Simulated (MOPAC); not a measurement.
# PM7- run of C10H7Cl (1-chloronaphthalene)

What is the adiabatic ionisation energy of C10H7Cl (1-chloronaphthalene) at PM7-? 

Program for the calculation: MOPAC 23.2.5.

8 further runs of the same task are left out: 8 set aside as unsound or not needed.

**What was measured.**

From CRC Handbook of Chemistry and Physics, for the gas at 298.15 K: heat of formation 28.6 kcal/mol.

How close the calculation comes is told below.

## Step 1: Starting point

C10H7Cl has 18 atoms, charge 0, and is taken as a singlet. As SMILES, `Clc1cccc2ccccc12`. All atoms were displaced at random from a relaxed shape. The run starts from this shape.

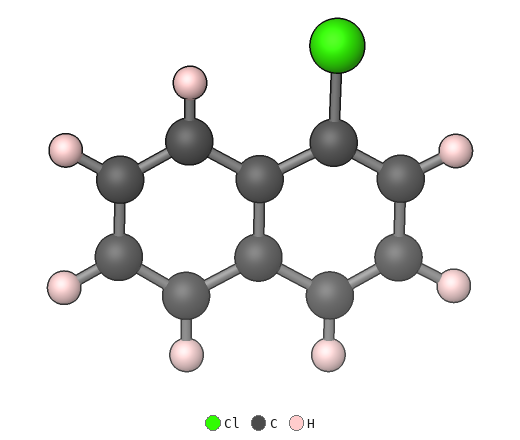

The structure, seen from a chosen angle (chlorine green, carbon dark grey, hydrogen pink).

## Step 2: A geometry optimisation at PM7-

The input, mol.mop:

```
PM7- DISP CHARGE=0 CYCLES=300 GNORM=0.01 PRECISE BONDS THREADS=1 AUX(PRECISION=6)
1-chloronaphthalene

Cl     2.347037 +1    -2.206635 +1     0.884955 +1
C      1.508635 +1    -1.027549 +1    -0.100497 +1
C      2.045416 +1    -0.687613 +1    -1.280706 +1
C      1.390961 +1     0.302735 +1    -2.080257 +1
C      0.224751 +1     0.857263 +1    -1.670807 +1
C     -0.347181 +1     0.511449 +1    -0.416783 +1
C     -1.559861 +1     1.076335 +1     0.037386 +1
C     -2.066123 +1     0.721172 +1     1.254774 +1
C     -1.425982 +1    -0.233231 +1     2.054038 +1
C     -0.262199 +1    -0.812216 +1     1.635460 +1
C      0.309217 +1    -0.442416 +1     0.401549 +1
H      2.955629 +1    -1.104056 +1    -1.640852 +1
H      1.846546 +1     0.574894 +1    -3.038339 +1
H     -0.275769 +1     1.587570 +1    -2.281453 +1
H     -2.030698 +1     1.804395 +1    -0.592598 +1
H     -2.996181 +1     1.173348 +1     1.578029 +1
H     -1.858098 +1    -0.504211 +1     3.015463 +1
H      0.222494 +1    -1.528743 +1     2.247258 +1
```

On the command line:

```sh
$ mopac mol.mop
```

mol.out:

```text
MOPAC v23.2.5
PM7- CALCULATION RESULTS
[...]
 *  GNORM      - EXIT WHEN GRADIENT NORM DROPS BELOW 0.010
[...]
           Empirical Formula: C10 H7 Cl  =    18 atoms
      MOLECULAR POINT GROUP   :   Cs
[...]
 CYCLE:     1 TIME:   0.016 TIME LEFT:  2.00D  GRAD.:    75.907 HEAT:  35.51075
[...]
 CYCLE:    55 TIME:   0.008 TIME LEFT:  2.00D  GRAD.:     0.008 HEAT:  32.94084
[...]
     SCF FIELD WAS ACHIEVED
[...]
                              SUM =         32.94084 KCAL/MOL = FINAL HEAT OF FORMATION
          TOTAL ENERGY            =      -1589.38811 EV
          ELECTRONIC ENERGY       =      -8109.83528 EV
          CORE-CORE REPULSION     =       6520.44716 EV
          COSMO AREA              =        182.14 SQUARE ANGSTROMS
          COSMO VOLUME            =        186.49 CUBIC ANGSTROMS
          GRADIENT NORM           =          0.00768          =       0.00181 PER ATOM
          IONIZATION POTENTIAL    =          9.095388 EV
          HOMO LUMO ENERGIES (EV) =         -9.095 -0.863
          NO. OF FILLED LEVELS    =         27
          MOLECULAR WEIGHT        =        162.6183         POINT GROUP:  Cs
[...]
                             CARTESIAN COORDINATES
   1   Cl        2.337076764    -2.187216081     0.860146995
   2    C        1.516742283    -1.022384297    -0.089143021
   3    C        2.064803714    -0.677455396    -1.293411687
   4    C        1.401525263     0.284963272    -2.094522086
   5    C        0.231955440     0.855679380    -1.663769934
   6    C       -0.336474400     0.494760978    -0.409868996
   7    C       -1.549567084     1.084486493     0.040043863
   8    C       -2.087779615     0.729046064     1.249564057
   9    C       -1.439341331    -0.231186093     2.064853359
  10    C       -0.268158628    -0.815210968     1.654572482
  11    C        0.310353602    -0.464247828     0.405112471
  12    H        2.993797474    -1.120060705    -1.653338035
  13    H        1.839134351     0.559129118    -3.053927294
[...]
              NET ATOMIC CHARGES AND DIPOLE CONTRIBUTIONS
  ATOM NO.   TYPE          CHARGE      No. of ELECS.   s-Pop       p-Pop       d-Pop
    1         Cl          -0.084005        7.0840     1.98055     5.09630     0.00716
    2          C           0.018737        3.9813     1.09840     2.88286
    3          C          -0.173109        4.1731     1.08300     3.09010
    4          C          -0.129297        4.1293     1.08279     3.04650
    5          C          -0.161295        4.1613     1.08592     3.07538
    6          C           0.010432        3.9896     1.06416     2.92541
    7          C          -0.160854        4.1609     1.08472     3.07613
    8          C          -0.131062        4.1311     1.08498     3.04608
    9          C          -0.147205        4.1472     1.08397     3.06323
   10          C          -0.134812        4.1348     1.08521     3.04960
   11          C          -0.036162        4.0362     1.05944     2.97672
   12          H           0.174546        0.8255     0.82545
[...]
 DIPOLE           X         Y         Z       TOTAL
 POINT-CHG.    -1.240     1.343    -0.751     1.976
 HYBRID         0.005     0.032    -0.057     0.066
 SUM           -1.235     1.374    -0.809     2.017
[...]
 * JOB ENDED NORMALLY *
[...]
```

Wall time 0.5 s (1 thread of Arm Neoverse V1, shared host).

The path in brief:

```tsv
step	energy from the first frame kept (eV)	largest force (eV/Å)
0	0.0000	1.7328
3	-0.0990	0.5036
6	-0.1071	0.2408
9	-0.1102	0.1210
12	-0.1109	0.0833
15	-0.1111	0.0471
18	-0.1111	0.0954
21	-0.1113	0.0166
24	-0.1114	0.0128
27	-0.1114	0.0083
30	-0.1114	0.0042
33	-0.1114	0.0030
36	-0.1114	0.0028
39	-0.1114	0.0034
42	-0.1114	0.0016
45	-0.1114	0.0042
48	-0.1114	0.0011
51	-0.1114	0.0005
54	-0.1114	0.0002
```

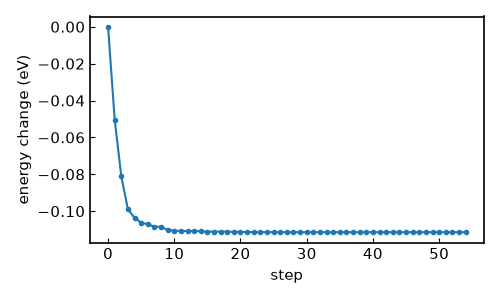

Energy along the run.

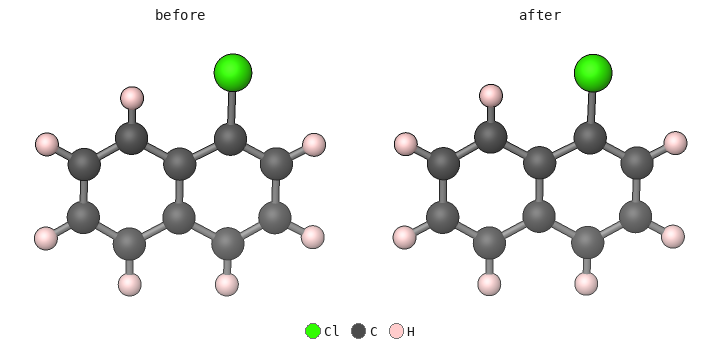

Before and after, at one scale.

After the run. Some bond lengths: Cl1–C2 1.712 Å, C2–C3 1.367 Å, C3–C4 1.417 Å, C4–C5 1.371 Å, C5–C6 1.423 Å, C6–C7 1.422 Å, C7–C8 1.371 Å, C8–C9 1.417 Å, C9–C10 1.372 Å, C2–C11 1.418 Å, C6–C11 1.415 Å, C10–C11 1.421 Å, C3–H12 1.090 Å, C4–H13 1.090 Å, C5–H14 1.090 Å, C7–H15 1.089 Å. Some angles: Cl1–C2–C3 117.9°, Cl1–C2–C11 118.8°, C3–C2–C11 123.3°, C2–C3–C4 118.8°, C3–C4–C5 120.3°, C4–C5–C6 120.8°, C5–C6–C7 121.0°, C5–C6–C11 119.8°, C7–C6–C11 119.3°, C6–C7–C8 120.4°.

## Step 3: The doublet cation: a geometry optimisation at PM7-

The input, c10h7cl.mop:

```
CHARGE=1 GNORM=0.05 DISP UHF CYCLES=300 PM7- AUX(PRECISION=9) THREADS=1
C10H7Cl, PM7-

Cl     2.337077 +1    -2.187216 +1     0.860147 +1
C      1.516742 +1    -1.022384 +1    -0.089143 +1
C      2.064804 +1    -0.677455 +1    -1.293412 +1
C      1.401525 +1     0.284963 +1    -2.094522 +1
C      0.231955 +1     0.855679 +1    -1.663770 +1
C     -0.336474 +1     0.494761 +1    -0.409869 +1
C     -1.549567 +1     1.084486 +1     0.040044 +1
C     -2.087780 +1     0.729046 +1     1.249564 +1
C     -1.439341 +1    -0.231186 +1     2.064853 +1
C     -0.268159 +1    -0.815211 +1     1.654572 +1
C      0.310354 +1    -0.464248 +1     0.405112 +1
H      2.993797 +1    -1.120061 +1    -1.653338 +1
H      1.839134 +1     0.559129 +1    -3.053927 +1
H     -0.283489 +1     1.596308 +1    -2.274406 +1
H     -2.039317 +1     1.821311 +1    -0.594667 +1
H     -3.016619 +1     1.176391 +1     1.600768 +1
H     -1.887167 +1    -0.496626 +1     3.021716 +1
H      0.225434 +1    -1.553572 +1     2.287440 +1
```

On the command line:

```sh
$ mopac c10h7cl.mop
```

c10h7cl.out, shortened:

```text
MOPAC v23.2.5
PM7- CALCULATION RESULTS
[...]
 *  GNORM      - EXIT WHEN GRADIENT NORM DROPS BELOW 0.050
[...]
           Empirical Formula: C10 H7 Cl  =    18 atoms
      MOLECULAR POINT GROUP   :   Cs
[...]
 CYCLE:     1 TIME:   0.031 TIME LEFT:  2.00D  GRAD.:   143.815 HEAT:  233.2632
[...]
 CYCLE:    36 TIME:   0.008 TIME LEFT:  2.00D  GRAD.:     0.042 HEAT:  228.7089
[...]
     SCF FIELD WAS ACHIEVED
[...]
                              SUM =        228.70893 KCAL/MOL = FINAL HEAT OF FORMATION
          TOTAL ENERGY            =      -1580.89880 EV
          ELECTRONIC ENERGY       =      -8091.42080 EV
          CORE-CORE REPULSION     =       6510.52200 EV
          COSMO AREA              =        181.48 SQUARE ANGSTROMS
          COSMO VOLUME            =        186.04 CUBIC ANGSTROMS
          GRADIENT NORM           =          0.04229          =       0.00997 PER ATOM
          IONIZATION POTENTIAL    =         13.718841 EV
          ALPHA SOMO LUMO (EV)    =        -13.719 -6.141
          BETA  SOMO LUMO (EV)    =        -14.460 -7.840
          NO. OF ALPHA ELECTRONS  =         27
          NO. OF BETA  ELECTRONS  =         26
          MOLECULAR WEIGHT        =        162.6183         POINT GROUP:  Cs
[...]
                             CARTESIAN COORDINATES
[...]
              NET ATOMIC CHARGES AND DIPOLE CONTRIBUTIONS
  ATOM NO.   TYPE          CHARGE      No. of ELECS.   s-Pop       p-Pop       d-Pop
    1         Cl           0.121305        6.8787     1.98164     4.88938     0.00768
    2          C           0.097269        3.9027     1.13072     2.77201
    3          C          -0.128640        4.1286     1.10004     3.02860
    4          C          -0.087925        4.0879     1.10157     2.98636
    5          C           0.010135        3.9899     1.11996     2.86991
    6          C          -0.081093        4.0811     1.05902     3.02207
    7          C          -0.012469        4.0125     1.11284     2.89963
    8          C          -0.105392        4.1054     1.09969     3.00571
    9          C          -0.083810        4.0838     1.10307     2.98074
   10          C          -0.014877        4.0149     1.11069     2.90419
   11          C          -0.104634        4.1046     1.05541     3.04923
   12          H           0.213797        0.7862     0.78620
[...]
                    (S**2)  =    0.825271
[...]
 * JOB ENDED NORMALLY *
[...]
```

Wall time 0.44 s (1 thread of Arm Neoverse V1, shared host).

Steps, from the record of the run:

```tsv
step	energy from the first frame kept (eV)	largest force (eV/Å)
0	0.0000	2.5633
2	-0.1719	0.8574
4	-0.1855	0.6544
6	-0.1955	0.1269
8	-0.1962	0.1314
10	-0.1968	0.0902
12	-0.1972	0.0674
14	-0.1971	0.1008
16	-0.1970	0.1239
18	-0.1973	0.0843
20	-0.1974	0.0712
22	-0.1975	0.0211
24	-0.1975	0.0090
26	-0.1975	0.0069
28	-0.1975	0.0039
30	-0.1975	0.0015
32	-0.1975	0.0010
34	-0.1975	0.0010
35	-0.1975	0.0009
```

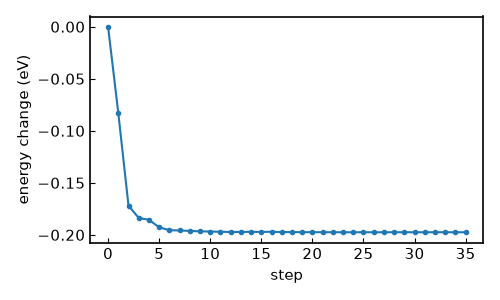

Energy along the run.

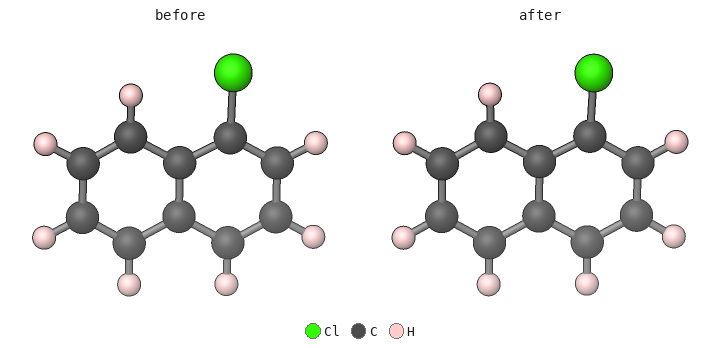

Before and after, at one scale.

After the run. Some bond lengths: Cl1–C2 1.666 Å, C2–C3 1.410 Å, C3–C4 1.380 Å, C4–C5 1.410 Å, C5–C6 1.408 Å, C6–C7 1.412 Å, C7–C8 1.400 Å, C8–C9 1.388 Å, C9–C10 1.406 Å, C2–C11 1.418 Å, C6–C11 1.434 Å, C10–C11 1.403 Å, C3–H12 1.102 Å, C4–H13 1.101 Å, C5–H14 1.099 Å, C7–H15 1.097 Å. Some angles: Cl1–C2–C3 117.7°, Cl1–C2–C11 120.3°, C3–C2–C11 122.0°, C2–C3–C4 119.6°, C3–C4–C5 120.3°, C4–C5–C6 120.7°, C5–C6–C7 120.9°, C5–C6–C11 119.9°, C7–C6–C11 119.3°, C6–C7–C8 120.4°.

## Step 4: Results

Level: PM7-.

| quantity | value |
| --- | --- |
| run 1, PM7-: total energy at the end | -58.40894 Eh |
| run 1, PM7-: dipole moment | 2.02 D |
| run 1, PM7-: HOMO energy | -9.10 eV |
| run 1, PM7-: LUMO energy | -0.86 eV |
| run 1, PM7-: HOMO–LUMO gap | 8.23 eV |
| run 1, PM7-: heat of formation | 32.9 kcal/mol |
| doublet cation: total energy at the end | -58.09696 Eh |
| doublet cation: HOMO energy (over α and β) | -13.72 eV |
| doublet cation: LUMO energy (over α and β) | -7.84 eV |
| doublet cation: heat of formation | 228.7 kcal/mol |
| doublet cation: ⟨S²⟩ | 0.825 |
| adiabatic ionisation energy (to the doublet cation, no zero-point term) | 8.489 eV |

What this shows: The adiabatic ionisation energy (to the doublet cation, no zero-point term) is 8.49 eV (196 kcal/mol). The optimisation (run 1, PM7-) took 54 steps and changed the energy by -0.111 eV. The measured heat of formation at 298 K is 28.6 kcal/mol (CRC Handbook of Chemistry and Physics); the method is off by +4.3 kcal/mol. The optimisation (doublet cation) took 35 steps and changed the energy by -0.197 eV.
